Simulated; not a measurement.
**Single-point calculation of MnHg (part 1 of 2)**

- system: MnHg (Pm-3m, 2 atoms in the cell)
- method: DFT HSE06, scalar-relativistic, plane waves, PAW, spin-polarised (unnamed code)

The structure derives from an entry of the Crystallography Open Database. Figures and captions count atoms from 1; the log counts them from 0 in places.

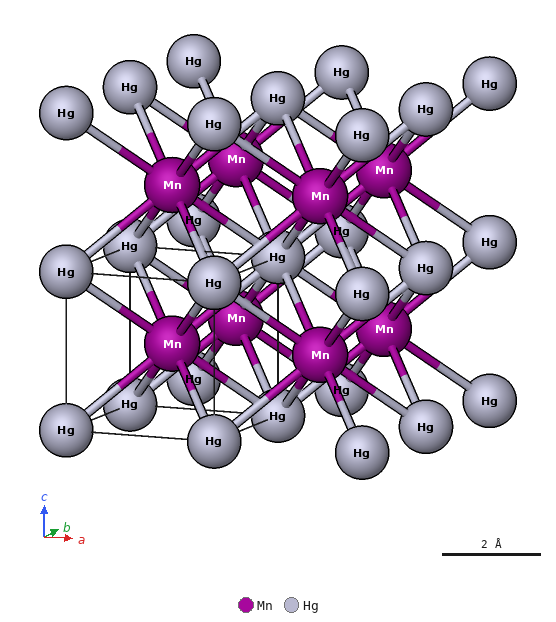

**Figure 1.** The input geometry (ball-and-stick view of the cell of the calculation, repeated 2 × 2 × 2, seen slightly off an axis). An atom can appear more than once, as a periodic image. Near neighbours in the periodic cell (some may lie outside the picture): Mn has 8 Hg at 2.87 Å; Hg has 8 Mn at 2.87 Å.

**Key numbers**

- outcome: converged
- space group (tolerance 0.01 Å): Pm-3m (221)
- electrons treated: 35
- free energy: −17714.8388 eV
- Fermi energy: 16.295 eV
- gap on the k-point mesh: none (metallic)
- net moment of the cell: 4.25 μB
- integrated absolute moment: 4.68 μB
- pressure: 3.72 GPa
- largest force (length of the vector): under 0.001 eV/Å
- hardware: 1 thread of INTEL XEON PLATINUM @ 2.10GHz (Emerald Rapids), 24 GiB of memory available, shared host
- wall time: 75 s
- peak memory: 1.5 GiB

**Remarks**

The electronic state found may not be the lowest one. The program warns: the state was not tested for a lower one; the exchange loop's threshold is looser than advised for the stress; the SCF threshold is looser than advised for the printed stress. Spin–orbit coupling is left out, which matters for Hg.

**Input**
```yaml
crystal:
  lattice:
    - [3.315, 0.0, 0.0]
    - [0.0, 3.315, 0.0]
    - [0.0, 0.0, 3.315]
  atoms:
    - { symbol: Mn, position: [0.5, 0.5, 0.5], spin: 4.0 }
    - { symbol: Hg, position: [0.0, 0.0, 0.0] }
basis:
  ecutwfc: 420
kpoints:
  mp_grid: { grid: [6, 6, 6] }
hamiltonian:
  xc: hse06
scf:
  occupations: { method: gaussian, width: 0.05 }
  lower_state_search: "off"
output:
  forces: true
  stress: true
  eigenvalues: true
  populations: true
  write_density: true
  write_potential: true
  elf: true
  volumetric_format: npy
magnetization:
  spin_polarized: true
```

Command:
```bash
dft run input.yaml --threads 1 --pin off --max-ram 2560MiB --backend cpu --events-out ev --progress --plain --runs-dir out
```

**Output**
```
Warning: output.stress: scf.convergence.dr2_threshold = 1e-7 eV (the SCF's general default) is looser than the 2e-10 eV advised for a printed stress (1e-10 eV for each atom of the cell: 2). What an SCF threshold leaves in a stress goes as its square root, and in the free energy as the threshold itself, and one threshold admits the most on a small cell: of the crystals measured, under no hybrid functional and no lock of the moments, on runs that ended without the residual-converged pass, on stresses that held no estimate of that error, the worst erred by over 100 MPa in a component at 1e-7 eV an atom and by under 5 at 1e-10. Set scf.convergence.dr2_threshold to 2e-10 eV or tighter. The threshold is an SCF's pass mark: one that does not reach it within its budget of iterations ends unconverged, or closes short of it on a stop that the run arms, and scf.convergence.dr2_threshold's page says what that costs each kind of run
Warning: output.stress: scf.exx.energy_threshold = 1e-6 eV is looser than the 2e-8 eV advised for a stress under a hybrid functional (1e-8 eV for each atom of the cell: 2). Every SCF of the exchange loop can meet its threshold on dr2 while the loop round them stops early: no threshold on dr2 bounds what that leaves in the stress. Set scf.exx.energy_threshold to 2e-8 eV or tighter. The threshold is the loop's pass mark: a loop that does not reach it within its budget of cycles ends unconverged, and scf.exx.energy_threshold's page has the law
Engine: dft, x86_64-unknown-linux-gnu
Pseudopotentials: kind: paw
Pseudopotential: Mn, paw, valence charge 15, recommended cutoff 420 eV (normal), Mn.paw
Pseudopotential: Hg, paw, valence charge 20, recommended cutoff 420 eV (normal), Hg.paw
Functional definition: HSE06
  parameter a = 0.25
  parameter omega = 0.11/bohr
  exchange = pbe_x - a*pbe_x_sr(omega) + a*exact_x_sr(omega)
  correlation = pbe_c
Crystal: 2 atoms, lattice volume = 36.429 Å³
Basis set: ecut = 420 eV, 739 PW (Γ), exchange–correlation on 48×48×48 points (8 copies of the dense FFT grid, shifted against one another)
Bands: 24, of which v1, the nominal top of the filled ones, is band 18 counted from 1 (17 counted from 0)
Symmetry: 48 space group operations
Space group: Pm-3m (ITA 221), of the structure as read, at distance tolerance 3.3e-5 Å
Magnetic group: BNS 221.92 (UNI 1594), of the structure as read, at distance tolerance 3.3e-5 Å
k-points: 20 of 216
Non-local potential: Mn, projectors of the file, l = 0: 3, l = 1: 2, l = 2: 3, l = 3: 1
Non-local potential: Hg, projectors of the file, l = 0: 3, l = 1: 2, l = 2: 2, l = 3: 1
PAW form: soft (Blöchl's): semilocal exchange-correlation on the pseudo side does not see the compensation charge
PAW frozen core: Mn, regenerated for the run's functional, and the local potential with it (the file was generated under x = pbe(κ = 0.804, μ = 0.2195149727645171), c = pbe(β = 0.06672455060314922))
PAW frozen core: Hg, regenerated for the run's functional, and the local potential with it (the file was generated under x = pbe(κ = 0.804, μ = 0.2195149727645171), c = pbe(β = 0.06672455060314922))
PAW one-centre angular grid: Mn, 590 points (default); XC on 64 Gauss nodes
PAW one-centre angular grid: Hg, 590 points (default); XC on 64 Gauss nodes
Initial density: superposition of atomic densities (chi_scale 0.1, normalization cell)
Starting moments: Σ|m| = 4 μB on 1 of 2 sites
Initial wavefunctions: pseudopotential atomic-orbital guess
Functional: x = pbe(κ = 0.804, μ = 0.2195149727645171), c = pbe(β = 0.06672455060314922), warm-up for x = pbe(κ = 0.804, μ = 0.2195149727645171) + 0.25 (exact − pbe) at short range (hse, ω = 0.20786987370883472 Å⁻¹), c = pbe(β = 0.06672455060314922); HSE06 as pw.x's `hse` composes it (authors' and Libxc's form: `xc: wpbeh`)
iter 1 solved again at ethr=1.91e-2 eV; its pass at ethr=1.00e-1 eV (dr2=6.67e0 eV) is discarded
SCF iter   1: F=—  HF=-17712.621172 eV  |F-HF|=—  |Δ(HF+E_count)|=         —  Δρ=6.76e-2 (↑5.09e-2 ↓6.76e-2)  dr2=6.55e0  dr2_m=4.82e-2  M=3.435 μB ∫|m|=3.652 μB  β_m=0.30  ethr=1.91e-2  ⟨swp⟩=2.3  Hψ=4661  notcnv=0
preconditioner: auto → Kerker (q_TF=auto, 2.710 Å⁻¹)  [metal: Δε(μ)=0.039 eV  Ē_g=9.713 eV  σ=0.050 eV  W_gap=0.39  n_scr=18 (ndim 8)  ℏωp=26.8 eV  f_vac=0.000  D(μ)=3.54/eV (n_scr^D=32)]
spin=Collinear: Kerker preconditioning applied to the charge; magnetization (m = ρ↑ − ρ↓) channel mixes plain (no charge-response kernel on spin).
SCF iter   2: F=—  HF=-17711.799164 eV  |F-HF|=—  |Δ(HF+E_count)|=   8.22e-1  Δρ=1.91e-2 (↑1.74e-2 ↓1.91e-2)  dr2=8.30e-1  dr2_m=5.06e-3  M=3.776 μB ∫|m|=3.969 μB  β_m=0.30  ethr=1.87e-2  ⟨swp⟩=2.5  Hψ=1947  notcnv=0  defer=4
Mixer restart at iter 2: flushing history
preconditioner: auto → none  [insulator: Δε(μ)=0.054 eV  Ē_g=10.086 eV  σ=0.050 eV  W_gap=0.51  n_scr=18 (ndim 8)  ℏωp=26.8 eV  f_vac=0.000  D(μ)=3.04/eV (n_scr^D=32)]
spin-set hold released at iteration 2 (the charge has settled, or the pull on large starting moments outlasts its swing): the magnetisation degrees of freedom join the quasi-Newton model from the next iteration; the mixer history was flushed
SCF iter   3: F=—  HF=-17711.615983 eV  |F-HF|=—  |Δ(HF+E_count)|=   1.83e-1  Δρ=1.67e-2 (↑1.12e-2 ↓1.67e-2)  dr2=1.68e-1  dr2_m=7.74e-3  M=3.880 μB ∫|m|=4.073 μB  β_m=0.30  ethr=2.37e-3  ⟨swp⟩=3.7  Hψ=2461  notcnv=0  defer=11
SCF iter   4: F=—  HF=-17711.587027 eV  |F-HF|=—  |Δ(HF+E_count)|=   2.90e-2  Δρ=1.01e-2 (↑1.01e-2 ↓5.41e-3)  dr2=4.54e-2  dr2_m=1.23e-2  M=3.880 μB ∫|m|=4.076 μB  β_m=0.31  ethr=4.80e-4  ⟨swp⟩=4.0  Hψ=2416  notcnv=0  defer=1
iter 5 solved again at ethr=1.15e-5 eV; its pass at ethr=1.30e-4 eV (dr2=4.03e-3 eV) is discarded
SCF iter   5: F=—  HF=-17711.581052 eV  |F-HF|=—  |Δ(HF+E_count)|=   5.98e-3  Δρ=5.05e-3 (↑4.78e-3 ↓5.05e-3)  dr2=3.99e-3  dr2_m=6.05e-3  M=3.880 μB ∫|m|=4.095 μB  β_m=0.51  ethr=1.15e-5  ⟨swp⟩=2.1  Hψ=3698  notcnv=0  defer=1
SCF iter   6: F=—  HF=-17711.585016 eV  |F-HF|=—  |Δ(HF+E_count)|=   3.96e-3  Δρ=1.74e-3 (↑1.35e-3 ↓1.74e-3)  dr2=4.42e-4  dr2_m=7.25e-4  M=3.880 μB ∫|m|=4.121 μB  β_m=0.69  ethr=1.14e-5  ⟨swp⟩=3.3  Hψ=2411  notcnv=0  defer=1
SCF iter   7: F=—  HF=-17711.585449 eV  |F-HF|=—  |Δ(HF+E_count)|=   4.33e-4  Δρ=2.09e-4 (↑2.09e-4 ↓1.35e-4)  dr2=1.05e-5  dr2_m=8.07e-6  M=3.880 μB ∫|m|=4.130 μB  β_m=0.78  ethr=1.26e-6  ⟨swp⟩=3.4  Hψ=2070  notcnv=0  defer=1
SCF iter   8: F=—  HF=-17711.585454 eV  |F-HF|=—  |Δ(HF+E_count)|=   5.21e-6  Δρ=8.92e-5 (↑8.92e-5 ↓3.45e-5)  dr2=2.36e-6  dr2_m=7.71e-7  M=3.880 μB ∫|m|=4.131 μB  β_m=0.89  ethr=2.99e-8  ⟨swp⟩=3.6  Hψ=2016  notcnv=0
SCF iter   9: F=—  HF=-17711.585454 eV  |F-HF|=—  |Δ(HF+E_count)|=   1.68e-7  Δρ=1.15e-5 (↑4.38e-6 ↓1.15e-5)  dr2=9.92e-8  dr2_m=6.41e-9  M=3.880 μB ∫|m|=4.131 μB  β_m=0.94  ethr=6.74e-9  ⟨swp⟩=3.4  Hψ=1899  notcnv=0
SCF iter  10: F=—  HF=-17711.585454 eV  |F-HF|=—  |Δ(HF+E_count)|=  1.96e-10  Δρ=1.90e-6 (↑1.13e-6 ↓1.90e-6)  dr2=1.51e-9  dr2_m=4.48e-10  M=3.880 μB ∫|m|=4.131 μB  β_m=0.97  ethr=2.83e-10  ⟨swp⟩=3.6  Hψ=1913  notcnv=0
SCF iter  11: F=-17711.585454 eV  HF=-17711.585454 eV  |F-HF|=1.27e-10  |Δ(HF+E_count)|=   1.38e-9  Δρ=4.78e-7 (↑4.78e-7 ↓4.17e-7)  dr2=1.61e-10  dr2_m=1.71e-11  M=3.880 μB ∫|m|=4.131 μB  ethr=4.31e-12  ⟨swp⟩=3.9  Hψ=2181  notcnv=0
SCF 1 converged in 11 iterations: F = -17711.585454 eV  dr2 = 1.61e-10
  greatest PAW one-centre occupation: 1.003 electrons in one spin orbital (limit 2), on the Mn atom at site 0 (counted from 0), in its partial waves of l = 1
Initial density: handed on by an earlier stage of this run
Starting moments: Σ|m| = 4 μB on 1 of 2 sites; this step starts from the density that it was given
Initial wavefunctions: those handed on with the density
Functional: x = pbe(κ = 0.804, μ = 0.2195149727645171) + 0.25 (exact − pbe) at short range (hse, ω = 0.20786987370883472 Å⁻¹), c = pbe(β = 0.06672455060314922); HSE06 as pw.x's `hse` composes it (authors' and Libxc's form: `xc: wpbeh`)
Exchange kernel: α = 0.2500, screened, ω = 0.2079 Å⁻¹, Wigner–Seitz truncation, v(0) = 1045.2367 eV·Å³, q-mesh 6×6×6, nearest image of the exchange supercell L = 19.89 Å, pair-density grid 15×15×15, without the augmentation charges, whose exchange is taken in its separable form by FFT convolution over the k-point mesh (sized by the pseudopotential files, 24×24×24 at the most), smooth part of the exact exchange by density-matrix convolution
Frozen-core exchange: fock
iter 1 solved again at ethr=4.17e-4 eV; its pass at ethr=1.00e-1 eV (dr2=1.46e-1 eV) is discarded
```
